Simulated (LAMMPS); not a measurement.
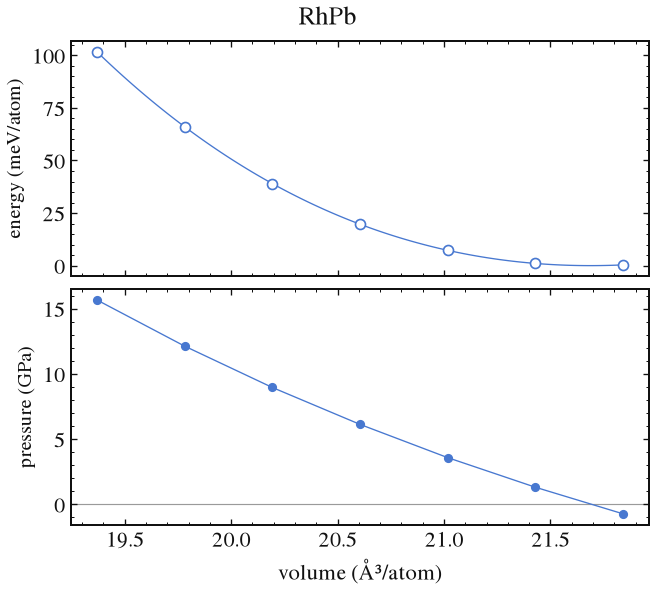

The plot gives the computed energy and pressure against volume for RhPb, space group P6/mmm (No. 191).

Cell as given: a = 5.678 Å, b = 5.678 Å, c = 4.428 Å, α = 90.00°, β = 90.00°, γ = 120.00°; 6 atoms.

Computed with LAMMPS 22 Jul 2025 update 4: interatomic potential or force field; energies at scaled volumes of the given cell, shape and fractions fixed unless a setting frees them, counted from the fit's minimum, third-order Birch-Murnaghan fit. All runs: no spin-orbit coupling.

method MEAM; potentials library.meam.

> What equilibrium volume and bulk modulus follow from the curve?

A third-order Birch–Murnaghan fit gives V0 = 21.69 Å³/atom, B0 = 106 GPa and B′ = 4.7.

> How does the pressure vary with volume?

It falls from 15.67 GPa at volume 19.37 Å³/atom to −0.73 GPa at 21.84 Å³/atom, and changes sign near 21.69 Å³/atom.

Limits of the calculation: cross terms by mixing rule; shape and atomic fractions are frozen while scaling, which makes layered, chain and framework solids too stiff.

The computed values:

```json
{"volume (Å³/atom)": "19.37", "energy (meV/atom)": "102", "pressure (GPa)": "15.67"}
{"volume (Å³/atom)": "19.78", "energy (meV/atom)": "66", "pressure (GPa)": "12.13"}
{"volume (Å³/atom)": "20.19", "energy (meV/atom)": "39", "pressure (GPa)": "8.96"}
{"volume (Å³/atom)": "20.61", "energy (meV/atom)": "20", "pressure (GPa)": "6.13"}
{"volume (Å³/atom)": "21.02", "energy (meV/atom)": "7", "pressure (GPa)": "3.58"}
{"volume (Å³/atom)": "21.43", "energy (meV/atom)": "1", "pressure (GPa)": "1.31"}
{"volume (Å³/atom)": "21.84", "energy (meV/atom)": "0", "pressure (GPa)": "-0.73"}
```

Time and hardware: the LAMMPS run behind this took 0.09 s of wall time on one thread of AMD EPYC 9R45 (Zen 5). The command was `lmp -in in.lammps -log none -nocite`. The host was shared with other jobs.
